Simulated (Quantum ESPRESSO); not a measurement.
**A series of single points on CdCu2GeSe4**

System: CdCu2GeSe4 (I-42m, 8 atoms in the cell).
Method: Kohn-Sham DFT of a periodic cell, LDA, GBRV 1.5 LDA, no spin polarisation (Quantum ESPRESSO 7.5).

The 7 runs differ only in the geometry, by an even scaling of the cell at fixed fractional positions. The structure derives from an entry of the Crystallography Open Database.

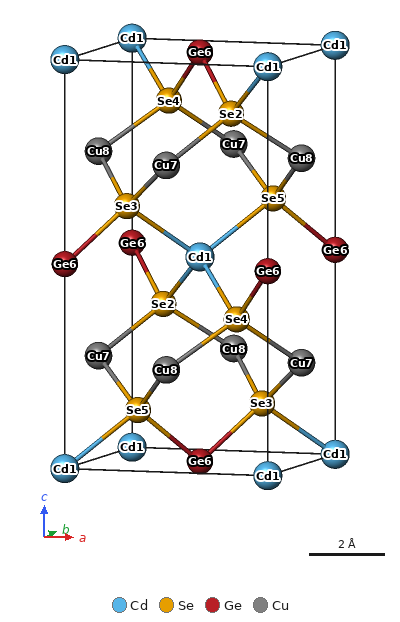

Figure 1. The structure of run 4 (ball-and-stick view of the cell 2 times as large as that of the calculation, set on its symmetry axes, seen slightly off an axis; atoms are numbered from 1 in the order of the input). An atom can appear more than once, as a periodic image.

### Input of run 4
```
&CONTROL
  calculation = 'scf'
  prefix = 'pwscf'
  outdir = './tmp'
  pseudo_dir = './pseudo'
  tstress = .true.
  disk_io = 'nowf'
/
&SYSTEM
  ibrav = 0
  nat = 8
  ntyp = 4
  ecutwfc = 56
  ecutrho = 448
  nbnd = 57
  occupations = 'smearing'
  smearing = 'fd'
  degauss = 0.00367493
/
&ELECTRONS
  conv_thr = 1.6d-09
  electron_maxstep = 120
  mixing_beta = 0.5
/
ATOMIC_SPECIES
Cd   112.4140 cd_lda_v1.uspp.F.UPF
Se    78.9710 se_lda_v1.uspp.F.UPF
Ge    72.6300 ge_lda_v1.4.uspp.F.UPF
Cu    63.5460 cu_lda_v1.2.uspp.F.UPF
CELL_PARAMETERS angstrom
  -2.8741000000    2.8741000000    5.5266500000
   2.8741000000   -2.8741000000    5.5266500000
   2.8741000000    2.8741000000   -5.5266500000
ATOMIC_POSITIONS crystal
Cd     0.0000000000    0.0000000000    0.0000000000
Se     0.1368000000    0.5958000000    0.0000000000
Se     0.8632000000    0.8632000000    0.4590000000
Se     0.5958000000    0.1368000000    0.0000000000
Se     0.4042000000    0.4042000000    0.5410000000
Ge     0.5000000000    0.5000000000    0.0000000000
Cu     0.7500000000    0.2500000000    0.5000000000
Cu     0.2500000000    0.7500000000    0.5000000000
K_POINTS automatic
4 4 4 0 0 0
```

Command:
```bash
OMP_NUM_THREADS=1 mpirun -n 2 pw.x -nk 2 -in pw.in > pw.out
```

Lattice vectors (Å) and fractional positions of run 4:
```
  -2.874100    2.874100    5.526650
   2.874100   -2.874100    5.526650
   2.874100    2.874100   -5.526650
Cd  0.000000  0.000000  0.000000
Se  0.136800  0.595800 -0.000000
Se  0.863200  0.863200  0.459000
Se  0.595800  0.136800  0.000000
Se  0.404200  0.404200  0.541000
Ge  0.500000  0.500000  0.000000
Cu  0.750000  0.250000  0.500000
Cu  0.250000  0.750000  0.500000
```

Run 2 differs from it as follows:
```diff
-  -2.8741000000    2.8741000000    5.5266500000
-   2.8741000000   -2.8741000000    5.5266500000
-   2.8741000000    2.8741000000   -5.5266500000
+  -2.8352560491    2.8352560491    5.4519563842
+   2.8352560491   -2.8352560491    5.4519563842
+   2.8352560491    2.8352560491   -5.4519563842
```

### Results, with one run withheld

```tsv
run	volume per atom (Å³)	free energy per atom, from the lowest run given (meV)	pressure (GPa)
1	21.457	2.82	1.83
2	21.913	?	?
3	22.370	0.00	−1.28
4	22.826	4.78	−2.62
5	23.283	13.07	−3.77
6	23.739	24.49	−4.78
7	24.196	38.68	−5.70
```

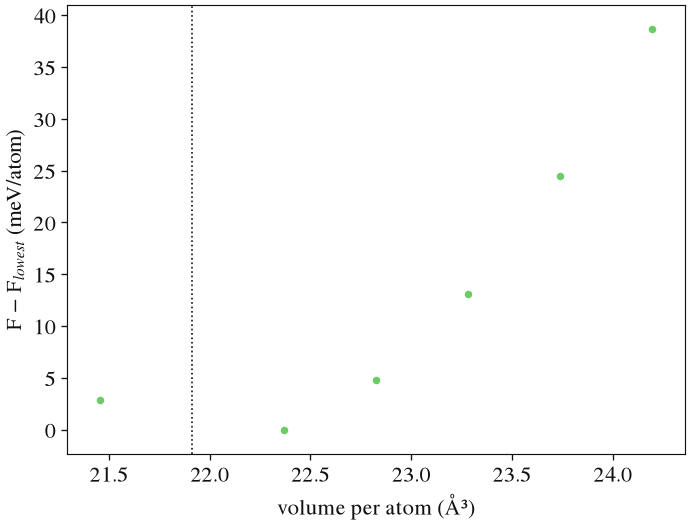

Figure 2. Free energy per atom of the runs given; the dotted line marks run 2.

What should run 2 give?

A cubic polynomial in V^(−2/3) (the Birch–Murnaghan form), fitted to the 6 runs given, misses them by at most 0.01 meV per atom. With x = V^(−2/3) − 0.12383 Å⁻², it reads F = 6.6788 − 4588.8 x + 6.7687e+05 x² + 2.0952e+06 x³ (meV per atom). At run 2 it gives −0.82 meV per atom, and the run itself gives −0.78. The slope of the fit gives a pressure −dF/dV of 0.47 GPa there, and the run prints 0.18 GPa. The two needn't agree exactly: the fit is approximate, and the printed stress is taken on a finite basis. The fit has its minimum at 22.051 Å³ per atom, where V d²F/dV² gives 72.9 GPa. Cell shape and fractional positions are held, so this is the stiffness under even scaling; the relaxed bulk modulus wasn't computed.

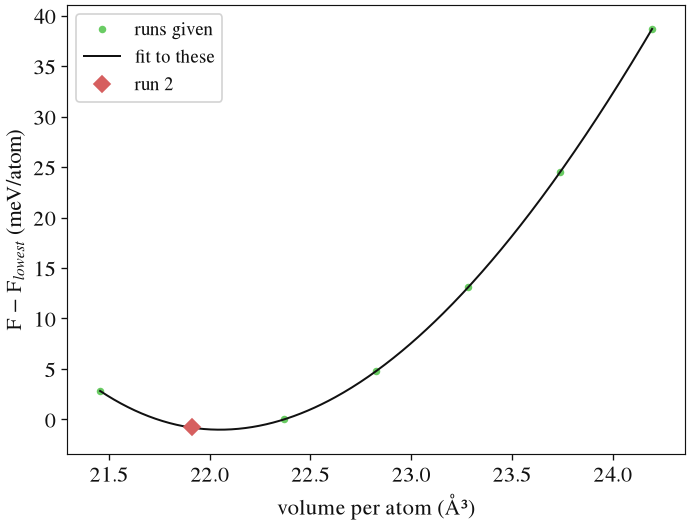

Figure 3. The fit and the withheld run.

### Some lines of the output (run 2)
```
[...]
     total energy              =   -1307.63028757 Ry
     total energy              =   -1307.63487891 Ry
     total energy              =   -1307.63506019 Ry
     total energy              =   -1307.63508925 Ry
     total energy              =   -1307.63510510 Ry
     total energy              =   -1307.63510865 Ry
     total energy              =   -1307.63510878 Ry
     total energy              =   -1307.63510895 Ry
     total energy              =   -1307.63510897 Ry
     the Fermi energy is     7.5873 ev
!    total energy              =   -1307.63510898 Ry
     The total energy is F=E-TS. E is the sum of the following terms:
     Computing stress (Cartesian axis) and pressure
          total   stress  (Ry/bohr**3)                   (kbar)     P=        1.77
```

Notes on the run: negative rho. Points of doubt noted for this run: coarse mesh.

Run times: 7 timed runs behind this (LDA single point; inputs of 8 atoms) took 2.8 to 5 min of wall time each (median 3.8 min), on 2 MPI ranks of Intel Xeon Platinum 8375C (Ice Lake). The hosts were shared, so the times are rough.
